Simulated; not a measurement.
**Where Cl_N puts its levels in the gap of GaN (P6_3mc)**

Charge states of Cl_N in GaN (P6_3mc), set against the band edges. Model: a cell of 72 host atoms with 1 N taken out and 1 Cl put in.

Main program and level: unnamed code; place-levels on r2SCAN runs: charge-transition levels and formation energies with image-charge correction and potential alignment at the atomic sites; PAW set soft_1.

**What experiment says.**

“Thermoelectric Properties of GaN with Carrier Concentration Modulation: An Experimental and Theoretical Investigation” (2020, arxiv:2008.11387) quotes from earlier work for GaN, wurtzite (bulk crystal): band gap (direct gap at Gamma, literature experimental value) 3.4 eV [Rounded literature gap quoted in passing in the theory part; sample, method and …].

**1. Starting point**

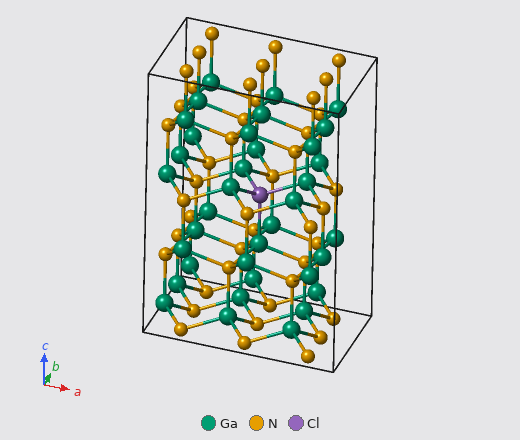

The cell as given, slightly off an axis (gallium teal, nitrogen orange, chlorine purple). Some periodic images of atoms are drawn too.

The cell holds 72 atoms: 36 Ga, 35 N and 1 Cl. Cell: a = 9.550 Å, b = 9.550 Å, c = 10.368 Å, α = 90.0°, β = 90.0°, γ = 120.0°. It derives from GaN (space group P6_3mc). Nearest the centre at fractional (0.556, 0.444, 0.438): Cl35 at 0.00 Å, Ga26 at 1.95 Å, Ga58 at 1.95 Å, Ga34 at 1.95 Å, Ga33 at 1.95 Å, N28 at 3.18 Å, N32 at 3.18 Å, N60 at 3.18 Å.

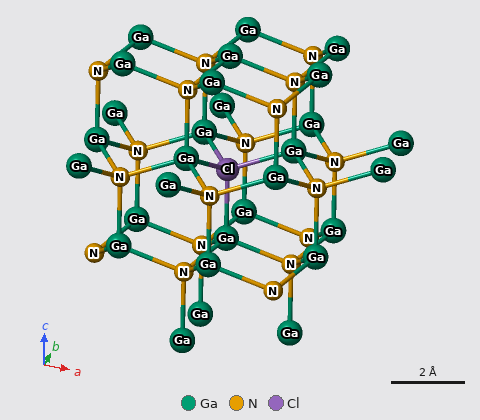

The atoms within 5 Å of the centre.

As a file:

```xyz
72
Lattice="9.5498 0.0000 0.0000 -4.7749 8.2704 0.0000 0.0000 0.0000 10.3677" Properties=species:S:1:pos:R:3 pbc="T T T"
Ga    1.5916    0.9189    2.5873
Ga    0.0000    1.8379    5.1792
N     1.5916    0.9189    4.5405
N     0.0000    1.8379    1.9486
Ga    1.5916    0.9189    7.7711
Ga    0.0000    1.8379   10.3630
N     1.5916    0.9189    9.7243
N     0.0000    1.8379    7.1324
Ga    0.0000    3.6757    2.5873
Ga   -1.5916    4.5947    5.1792
N     0.0000    3.6757    4.5405
N    -1.5916    4.5947    1.9486
Ga    0.0000    3.6757    7.7711
Ga   -1.5916    4.5947   10.3630
N     0.0000    3.6757    9.7243
N    -1.5916    4.5947    7.1324
Ga   -1.5916    6.4325    2.5873
Ga   -3.1833    7.3515    5.1792
N    -1.5916    6.4325    4.5405
N    -3.1833    7.3515    1.9486
Ga   -1.5916    6.4325    7.7711
Ga   -3.1833    7.3515   10.3630
N    -1.5916    6.4325    9.7243
N    -3.1833    7.3515    7.1324
Ga    4.7749    0.9189    2.5873
Ga    3.1833    1.8379    5.1792
N     4.7749    0.9189    4.5405
N     3.1833    1.8379    1.9486
Ga    4.7749    0.9189    7.7711
Ga    3.1833    1.8379   10.3630
N     4.7749    0.9189    9.7243
N     3.1833    1.8379    7.1324
Ga    3.1833    3.6757    2.5873
Ga    1.5916    4.5947    5.1792
Cl    3.1833    3.6757    4.5405
N     1.5916    4.5947    1.9486
Ga    3.1833    3.6757    7.7711
Ga    1.5916    4.5947   10.3630
N     3.1833    3.6757    9.7243
N     1.5916    4.5947    7.1324
Ga    1.5916    6.4325    2.5873
Ga    0.0000    7.3515    5.1792
N     1.5916    6.4325    4.5405
N     0.0000    7.3515    1.9486
Ga    1.5916    6.4325    7.7711
Ga    0.0000    7.3515   10.3630
N     1.5916    6.4325    9.7243
N     0.0000    7.3515    7.1324
Ga    7.9582    0.9189    2.5873
Ga    6.3665    1.8379    5.1792
N     7.9582    0.9189    4.5405
N     6.3665    1.8379    1.9486
Ga    7.9582    0.9189    7.7711
Ga    6.3665    1.8379   10.3630
N     7.9582    0.9189    9.7243
N     6.3665    1.8379    7.1324
Ga    6.3665    3.6757    2.5873
Ga    4.7749    4.5947    5.1792
N     6.3665    3.6757    4.5405
N     4.7749    4.5947    1.9486
Ga    6.3665    3.6757    7.7711
Ga    4.7749    4.5947   10.3630
N     6.3665    3.6757    9.7243
N     4.7749    4.5947    7.1324
Ga    4.7749    6.4325    2.5873
Ga    3.1833    7.3515    5.1792
N     4.7749    6.4325    4.5405
N     3.1833    7.3515    1.9486
Ga    4.7749    6.4325    7.7711
Ga    3.1833    7.3515   10.3630
N     4.7749    6.4325    9.7243
N     3.1833    7.3515    7.1324
```

Screening for the image-charge correction: ε∞ = (5.83, 5.83, 6.02), ε0 = (10.10, 10.10, 11.19), computed on the host (DFPT, PBEsol, on the r2SCAN cell), and a cell off the functional's own equilibrium shifts the ionic part.

The cell's shortest repeat is 9.5 Å.

**2. The runs of each charge state**

Levels follow from differences of total energies between charge states, each relaxed by itself.

Each atom starts 0.05 Å or so off its site in a random direction: a symmetric start keeps its symmetry, and would miss off-centre moves and Jahn–Teller distortions. Forces are taken at one point at (¼, ¼, ¼). The cell holds 1 electron more than the neutral one, with a uniform background that keeps it neutral on the whole. The electron count is odd, so at least one spin is unpaired; this run locks the moment at 1 μB.

The sampling was tested on the host first: at the k-points planned (1x1x1 shifted 0.25 0.25 0.25) its energy lies -0.023 eV an atom from the dense-mesh value, a large miss, so this sampling is coarse for the host.

One state's input; the others differ in charge, spin, start and seed, and in occupations where the table says so.

qm1_M1.relax/input.yaml

```yaml
crystal:
  lattice:
    - [3.18327254, 0.0, 0.0]
    - [-1.59163627, 2.75679489, 0.0]
    - [0.0, 0.0, 5.18383161]
  atoms:
    - { symbol: Ga, position: [0.66666667, 0.33333333, 0.49910624] }
    - { symbol: Ga, position: [0.33333333, 0.66666667, 0.99910624] }
    - { symbol: "N", position: [0.66666667, 0.33333333, 0.87589376] }
    - { symbol: "N", position: [0.33333333, 0.66666667, 0.37589376] }
  supercell: [3, 3, 2]
  defects: [{ substitution: { at: 34, symbol: Cl } }]
total_charge: -1
basis:
  ecutwfc: 500
  xc_grid: 2
hamiltonian:
  xc: r2scan
  pseudopotentials: { kind: paw, paw: { folder: soft_1 } }
kpoints:
  mp_grid: { grid: [1, 1, 1], shift: [0.25, 0.25, 0.25] }
magnetization:
  spin_polarized: true
  initial_magnetization: 1
  spin_locking: { lock_magnetization: hard }
scf:
  occupations: { method: fixed }
  max_iter: 60
output:
  forces: true
  charged_corrections: { epsilon: [5.83, 5.83, 6.02], static_epsilon: [10.1, 10.1, 11.19] }
relax:
  f_tol: 0.02
  max_steps: 80
  random_displacement: { amplitude: 0.05, seed: 6346 }
checkpoint:
  write: "../qm1_M1.relax.run"
  compress: false
  write_wavefunctions: true
  write_every: 100000
```

Run with:

```console
> dft run input.yaml --threads 4 --pin off --max-ram 15073MiB --backend cpu --events-out ev --progress --plain --runs-dir out
```

Defect states can disperse in a cell of this size, so the energy is taken again at a 2×2×2 shifted mesh, on the relaxed structure.

The run of this state that the levels use, under r2SCAN:

qm1_M1.point/input.yaml

```yaml
crystal:
  checkpoint: "../qm1_M1.relax.run"
  host: checkpoint
total_charge: -1
basis:
  ecutwfc: 500
  xc_grid: 2
hamiltonian:
  xc: r2scan
  pseudopotentials: { kind: paw, paw: { folder: soft_1 } }
kpoints:
  mp_grid: { grid: [2, 2, 2], shift: [0.5, 0.5, 0.5] }
magnetization:
  spin_polarized: true
  initial_magnetization: 1
  spin_locking: { lock_magnetization: hard }
scf:
  occupations: { method: fermi_dirac, width: 0.01 }
  max_iter: 60
output:
  forces: true
  eigenvalues: true
  charged_corrections:
    epsilon: [5.83, 5.83, 6.02]
    static_epsilon: [10.1, 10.1, 11.19]
    defect_position: [0.555556, 0.444444, 0.437947]
  eigenstates: { localisation: true }
  populations: true
  efg: {}
checkpoint:
  read: "../qm1_M1.relax.run"
  write: "../qm1_M1.point.run"
  compress: false
  write_wavefunctions: false
  write_every: 100000
```

Relaxations under r2SCAN at one point at (¼, ¼, ¼); times on 4 threads of Intel Xeon 6975P-C (Granite Rapids), shared host:

```csv
charge,moment (μB),occupations,outcome,steps,largest displacement against the far atoms (Å),time
−1,1,fixed,converged,16,0.79,11 min
0,0,fixed,converged,8,0.48,2.6 min
+1,1,fixed,converged,11,0.49,7.3 min
+2,0,fixed,converged,6,0.49,1.9 min
0,2,fixed,converged,9,0.59,5.8 min
```

Single points under r2SCAN at a 2×2×2 shifted mesh; times on 4 threads of Intel Xeon 6975P-C (Granite Rapids), shared host:

```csv
charge,moment (μB),occupations,outcome,time
−1,1,fermi-dirac,converged,3.2 min
0,0,fermi-dirac,converged,1.8 min
+1,1,fermi-dirac,converged,3.6 min
+2,0,fermi-dirac,converged,84 s
0,2,fermi-dirac,converged,3.9 min
```

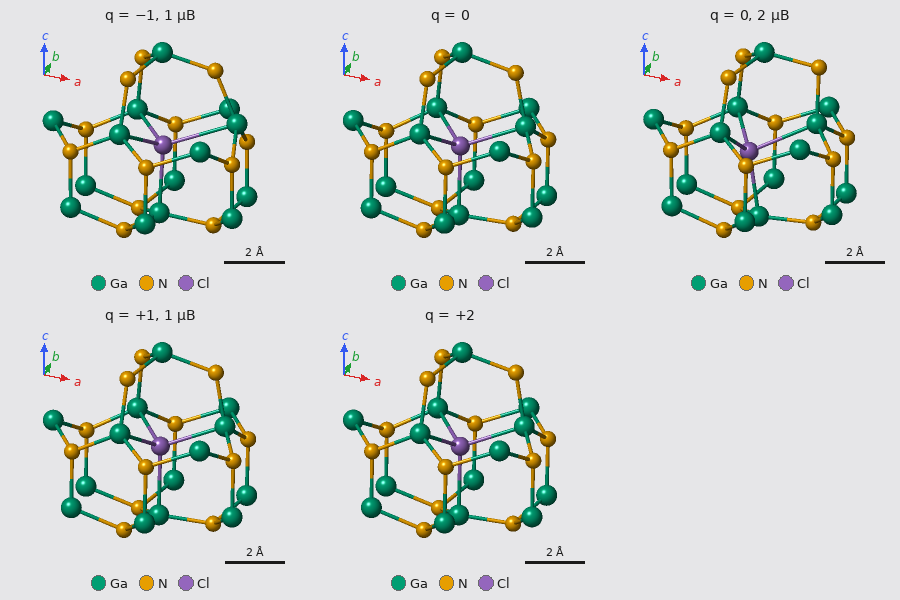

The structures near the centre after relaxation with r2SCAN, by charge.

Distances (Å) from Cl35 to the nearest atoms after relaxation with r2SCAN:

```csv
charge,moment (μB),1.,2.,3.,4.,5.,6.
−1,1,Ga 2.35,Ga 2.36,Ga 2.37,Ga 2.66,N 3.12,N 3.13
0,0,Ga 2.36,Ga 2.37,Ga 2.39,Ga 2.41,N 3.20,N 3.20
0,2,Ga 2.28,Ga 2.30,Ga 2.30,Ga 2.56,N 2.94,N 2.95
+1,1,Ga 2.35,Ga 2.35,Ga 2.36,Ga 2.40,N 3.20,N 3.20
+2,0,Ga 2.33,Ga 2.33,Ga 2.34,Ga 2.40,N 3.20,N 3.20
```

**3. Placing the levels, r2SCAN**

A charged cell interacts with its images and the background, and its potential has another zero than the host's. place-levels removes the first by a point-charge model, screened by the static dielectric constant since the ions have relaxed around the charge, and the second by comparing potentials at atoms far from the defect.

The host is a run of the defect-free crystal in the same cutoffs, grids and k-points, so that basis and sampling errors cancel in part in the differences. The host is run in a cell of 4 atoms on a matching mesh. Its band edges are searched through the zone by a band path, so the gap is smaller than, or equal to, that on the mesh. Chemical potentials are energies per atom of N (N2 molecule) and Cl (Cl2 molecule), run with the same functional and cutoff.

levels.point.yaml

```yaml
host:
  run: host.point.run
states: [qm1_M1.point.run, q0.point.run, qp1_M1.point.run, qp2.point.run, q0_M2.point.run]
geometry_from:
  qm1_M1.point.run: qm1_M1.relax.run
  q0.point.run: q0.relax.run
  qp1_M1.point.run: qp1_M1.relax.run
  qp2.point.run: qp2.relax.run
  q0_M2.point.run: q0_M2.relax.run
  host.point.run: host.relax.run
chemical_potentials:
  "N":
    energy: -384.814403
    dataset: "<sha256 of the dataset>"
  Cl:
    energy: -1083.515636
    dataset: "<sha256 of the dataset>"
epsilon: [5.83, 5.83, 6.02]
static_epsilon: [10.1, 10.1, 11.19]
vertical:
  - { from: qm1_M1.point.run, to: qm1_M1.point_neutral.run }
  - { from: qp1_M1.point.run, to: qp1_M1.point_neutral.run }
  - { from: qp2.point.run, to: qp2.point_neutral.run }
```

Run with:

```console
> dft place-levels levels.point.yaml -- --threads 4 --pin off --max-ram 15073MiB
```

Numbers of over 12 decimals in the logs are rounded to 6 here.

What it wrote:

```text
[... repeated set-up lines and file paths are left out, and long positions are rounded to six places ...]
(+2/+1) 2.388 eV above the valence edge (+2.952 eV without the band-filling correction), in the conduction band
(+1/0) 2.406 eV above the valence edge (+3.238 eV without the band-filling correction), in the conduction band
(0/-1) 3.583 eV above the valence edge (+3.722 eV without the band-filling correction), in the conduction band
formation energy of charge +2: -0.511 eV with the Fermi level at the valence edge
formation energy of charge +1: +1.876 eV with the Fermi level at the valence edge
formation energy of charge 0: +4.283 eV with the Fermi level at the valence edge
formation energy of charge -1: +7.866 eV with the Fermi level at the valence edge
vertical -1 to 0: no energy, since no alignment is typed
  the change from vertical[0].from (qm1_M1.point.run) to vertical[0].to (qm1_M1.point_neutral.run): by its potential at epsilon [5.83, 5.83, 6.02] it stands at 0.374 0.094 0.542, with an rms radius of about 5.6 Å (2.6 3.3 3.6 Å across the planes of the cell's [...]
vertical +1 to 0: no energy, since no alignment is typed
  the change from vertical[1].from (qp1_M1.point.run) to vertical[1].to (qp1_M1.point_neutral.run): by its potential at epsilon [5.83, 5.83, 6.02] it stands at 0.330 0.667 0.545, with an rms radius of about 5.8 Å (3.3 3.2 3.5 Å across the planes of the cell's [...]
vertical +2 to 0: no energy, since no alignment is typed
  the change from vertical[2].from (qp2.point.run) to vertical[2].to (qp2.point_neutral.run): by its potential at epsilon [5.83, 5.83, 6.02] it stands at 0.345 0.655 0.541, with an rms radius of about 5.8 Å (3.3 3.3 3.5 Å across the planes of the cell's [...]
  edges by r2scan, gap 2.352 eV; the host is sampled to repeats of 19.10 Å
  the defect's cells are sampled to repeats of 19.10 Å, like sampling
  charge +2: -151068.2270 eV with its correction of +1.060 eV, at epsilon [10.1, 10.1, 11.19], aligned at sites: +0.1104 eV, mean over 33 atomic sites at or beyond 4.77 Å from the defect at [0.5556, 0.4444, 0.4379], with -0.006413 for the charge's moments and [...]
  charge +1: -151055.8049 eV with its correction of +0.397 eV, at epsilon [10.1, 10.1, 11.19], aligned at sites: +0.1874 eV, mean over 33 atomic sites at or beyond 4.77 Å from the defect at [0.5556, 0.4444, 0.4379], with -0.006234 for the charge's moments and [...]
  charge 0: +0.000 eV for its dipole among its images, +0.012 omitted
  charge -1: -151029.9055 eV with its correction of -0.109 eV, at epsilon [10.1, 10.1, 11.19], aligned at sites: +0.3184 eV, mean over 33 atomic sites at or beyond 4.77 Å from the defect at [0.5556, 0.4444, 0.4379], with +0.024867 for the charge's moments and [...]
  charge 0: states[4] (q0_M2.point.run) stands 0.772 eV higher, with a moment of 2.00 μB against 0.00
  of states[3] (qp2.point.run): it parts from the run at its places by a charge that spreads by about 3.3 Å along one vector (1.4 Å or more is wide), by its potential at epsilon [5.83, 5.83, 6.02], taken for that of held ions (one typed too small widens it), [...]
  of states[2] (qp1_M1.point.run): how wide its charge is, is not read beside other atoms or cores, and a band state would take no correction. [...]
  of states[1] (q0.point.run): a band-filling correction moves a carrier to the host's band edge, which changes its energy by -1.396 eV; [...]
  of states[0] (qm1_M1.point.run): it parts from the run at its places by a charge that spreads by about 3.3 Å along one vector (1.4 Å or more is wide), by its potential at epsilon [5.83, 5.83, 6.02], taken for that of held ions (one typed too small widens [...]
  of states[4] (q0_M2.point.run): its displacements don't fall off away from the defect: farther atoms stand 0.03 Å off the host's places. [...]
  of vertical[0].from (qm1_M1.point.run): its moments are held at its close (magnetization.spin_locking), by a field of 0.188 eV a Bohr magneton, and its energy and levels are of the state that this holds: a run that lets them go can end lower; [...]
  of vertical[1].from (qp1_M1.point.run): its displacements don't fall off away from the defect: farther atoms stand 0.017 Å off the host's places. [...]
  of vertical[1].to (qp1_M1.point_neutral.run): its displacements don't fall off away from the defect: farther atoms stand 0.017 Å off the host's places. [...]
  of vertical[2].from (qp2.point.run): its displacements don't fall off away from the defect: farther atoms stand 0.018 Å off the host's places. [...]
  of vertical[2].to (qp2.point_neutral.run): its displacements don't fall off away from the defect: farther atoms stand 0.018 Å off the host's places. [...]
```

It took 0.52 s on 4 threads of Intel Xeon 6975P-C (Granite Rapids), shared host.

(Part 1 of 2 ends here.)

[Logs are printed without paths, hosts, clocks, repeated set-up lines and the standing remarks that a program may print on its own settings, such as how far it seeks lower states.]

[Hosts, paths, dates, database ids (printed as entryN), source tags and the programs' standing remarks are cut or masked in the printed files.]

[Where a table of states has a column of steps, it counts the stored structures, which are thinned; the runs took as many ionic steps or more.]

[A defect's name tells the site on which it was built; relaxed atoms can leave that site.]

[For some hosts the program warned that the k-mesh of the response run may be too coarse for force constants and the static dielectric constant; such warnings are not shown here.]
